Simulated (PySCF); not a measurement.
# OF2 (oxygen difluoride) at PBE/cc-pVTZ

Aim: the vertical ionisation energy of OF2 (oxygen difluoride) at PBE/cc-pVTZ, from 2 runs. 

Program for the calculation: PySCF 2.14.0.

1 further run of the same task is left out (set aside as unsound or not needed).

**The experiment to reproduce.**

NIST CCCBDB quotes, for the gas: dipole moment 0.3 D.

The runs below are set against these values where they give the same quantity.

## 1. The structure to begin with

OF2: 3 atoms, total charge 0, spin state singlet. SMILES: `FOF`. Geometry: relaxed at PBE0-D4/def2-TZVP.

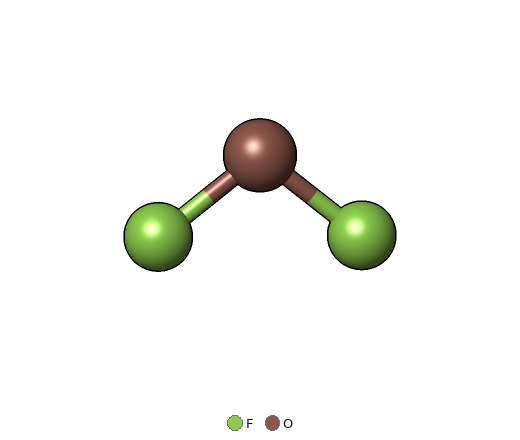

Viewed from a chosen angle; fluorine green, oxygen brown.

## 2. The energy at PBE/cc-pVTZ

The input, run.py:

```python
# oxygen difluoride
from pyscf import gto, dft

mol = gto.M(
    atom='''
F      0.953290    -0.339960     0.488270
O      0.000520     0.563910     0.062040
F     -0.953810    -0.223960    -0.550310
''',
    verbose=3,
    basis='cc-pvtz',
    spin=0,
    max_memory=1860,
)

myscf = dft.RKS(mol, xc='pbe')
myscf.conv_tol = 1e-10
myscf.grids.level = 5
myscf.kernel()
if not myscf.converged:
    myscf = myscf.newton().run(myscf.mo_coeff, myscf.mo_occ)

energy = myscf.e_tot
print('E(%s) = %.9f' % ('PBE', energy))
```

Launch:

```sh
$ OMP_NUM_THREADS=1 python run.py
```

Output:

```text
converged SCF energy = -274.525385165942
E(PBE) = -274.525385166
```

It took 8.4 s on 1 thread of Arm Neoverse V1, shared host; peak memory 0.43 GiB.

## 3. The doublet cation

The input, job.py:

```python
from pyscf import gto, dft

mol = gto.M(
    atom='''
F        0.953290      -0.339960       0.488270
O        0.000520       0.563910       0.062040
F       -0.953810      -0.223960      -0.550310
''',
    max_memory=1860,
    basis='cc-pvtz',
    verbose=3,
    charge=1,
    spin=1,
)

mf = dft.UKS(mol)
mf.xc = 'pbe'
mf.conv_tol = 1e-10
mf.grids.level = 5
mf.kernel()
if not mf.converged:
    mf = mf.newton().run(mf.mo_coeff, mf.mo_occ)

etot = mf.e_tot
print('E = %.10f Eh' % etot)
```

Launch:

```sh
$ OMP_NUM_THREADS=1 python job.py
```

Output:

```text
WARN: HOMO -0.282631354053468 >= LUMO -0.282631354053466

converged SCF energy = -274.069457938481  <S^2> = 0.75154978  2S+1 = 2.0015492
E = -274.0694579385 Eh
```

Wall time 16 s (1 thread of Arm Neoverse V1, shared host); peak memory 0.44 GiB.

## 4. Outcome

At PBE/cc-pVTZ:

```
                                          quantity          value
                         singlet OF2: total energy  -274.52539 Eh
                        singlet OF2: dipole moment         0.20 D
                          singlet OF2: HOMO energy       -7.21 eV
                          singlet OF2: LUMO energy       -3.36 eV
                        singlet OF2: HOMO–LUMO gap        3.84 eV
                      doublet cation: total energy  -274.06946 Eh
doublet cation: HOMO energy (highest over α and β)      -19.25 eV
 doublet cation: LUMO energy (lowest over α and β)      -17.61 eV
                              doublet cation: ⟨S²⟩          0.752
vertical ionisation energy (to the doublet cation)      12.406 eV
```

The vertical ionisation energy comes to 12.41 eV (286 kcal/mol). The negative HOMO energy of the first species, 7.21 eV, lies 5.20 eV below that difference. Mulliken charges (singlet OF2) run from -0.06 on F1 to +0.11 on O2; they depend strongly on the basis. At PBE/cc-pVTZ: The measured dipole moment is 0.30 D (NIST CCCBDB); the computed value is 0.10 D (32 %) too low.
